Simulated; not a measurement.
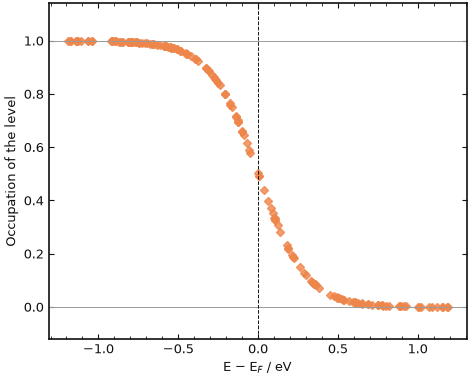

Occupations of the one-electron levels of the k mesh against their energy, from a run on MnS, space group F-43m, 4 atoms in the cell, with the program.

**Name the smearing function and its width.**

Fermi-Dirac smearing with a width of 0.15 eV. The occupations stay between 0 and 1 and have long exponential tails; the slope at the Fermi level is 1/(4 × width).

Cost: the run behind this (4 atoms in its input) needed 1.7 min of wall time on one thread of Intel Xeon Platinum 8488C (Sapphire Rapids). The host was shared, and the program was a development build.
